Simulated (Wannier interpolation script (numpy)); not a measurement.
# How NbC turns charge current into spin current

Niobocarbide (NbC) (space group Fm3̄m, No. 225), a = 4.469 Å. Bands with spin–orbit coupling from PBE in Quantum ESPRESSO were turned into Wannier functions on 5 × 5 × 5 k-points and interpolated to 95 × 95 × 95 for the sum, with Fermi occupations at 300 K. In σ^z_xy the upper letter is the direction of the spin, the lower ones those of current and field. The unit, (ħ/e) S/cm, gives half the numbers of ħ/2e. In this cubic crystal one number holds for every such set of perpendicular axes, up to the sign.

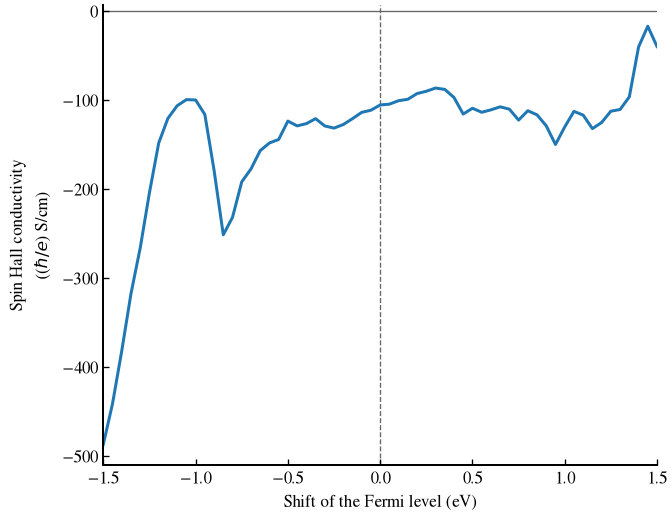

**How large is the spin Hall conductivity at the Fermi level?** −105 (ħ/e) S/cm.

**Does the sign change within the plot, and where?** No.

**Would a small change of filling matter?** Somewhat: within ±0.1 eV the value runs from −114 to −100 (ħ/e) S/cm.

The unnamed code, with its own potentials, gives −106 (ħ/e) S/cm for the same cell. Small kinks in the curve can come from the finite mesh. The shift moves the filling alone; the bands stay those of the pure crystal. This is the intrinsic part alone; skew scattering and side jump are left out.

Unless a measurement is named, the values are calculated.

Wall times in the study that this comes from, which may hold more runs than are used here (PBE, spin-orbit, NbC, 2 atoms, cutoff 952.4 eV), on shared hosts:

| program | run | k-mesh | hardware | wall time |
| --- | --- | --- | --- | --- |
| Quantum ESPRESSO's pw.x | SCF | 6×6×6 | 2 MPI ranks of Arm Neoverse V2 | 9.4 s |
| Quantum ESPRESSO's pw.x | states at fixed density | 5×5×5 | 2 MPI ranks of Arm Neoverse V2 | 1.7 min |
| Wannier interpolation script | sums over meshes up to 95×95×95 | 5×5×5 | 2 threads of Arm Neoverse V2 | 42 s |

Each time is that of one step. Some steps read the files of earlier runs, which need not all be listed here.
